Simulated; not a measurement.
# Unfolded bands of Li₃Au

Li₃Au (space group Fm3̄m, No. 225), a = 6.302 Å. The primitive cell is four times as large as that of a simpler lattice with one atom a cell, if the elements that take turns on its sites are counted as one. Left: every level that holds over 1.5 % of a small-cell state at that k, drawn alike. Right: the same levels with an area in proportion to that share. Taken from an LDA calculation by the program (a plane-wave cutoff of 420 eV and 10 × 10 × 10 k-points). Zero is the Fermi level. Labels are those of the small cell's zone, taken as ideal.

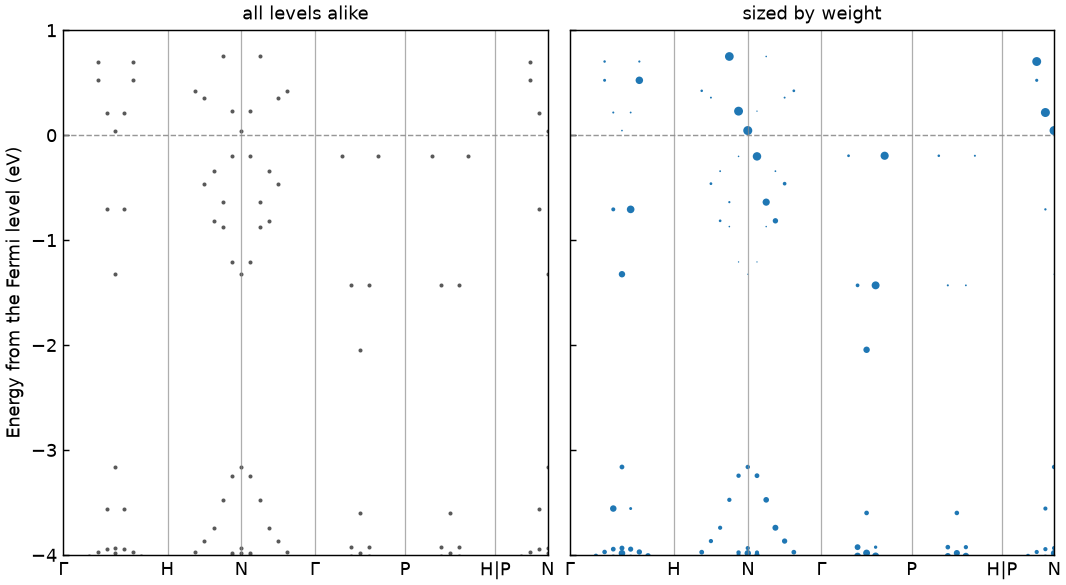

Levels that hold at least 0.8 of a state, those at one energy counted together, carry 5 % of the filled weight down to −4.0 eV, fragments under one half 73 %. Levels that share a state thus hold most of the filled weight in this range. Deeper bands aren't counted, and may be mixed less or more.

Spin–orbit coupling is left out; it splits the Au 5d level in two, over 1 eV apart.

The run (SCF, states at listed k-points, bands and DOS, LDA, Li3Au, 4 atoms, k-mesh 10×10×10, cutoff 420 eV, dense mesh 14×14×14) took 2.6 s on 4 threads of Intel Xeon Platinum 8488C (Sapphire Rapids), shared host.
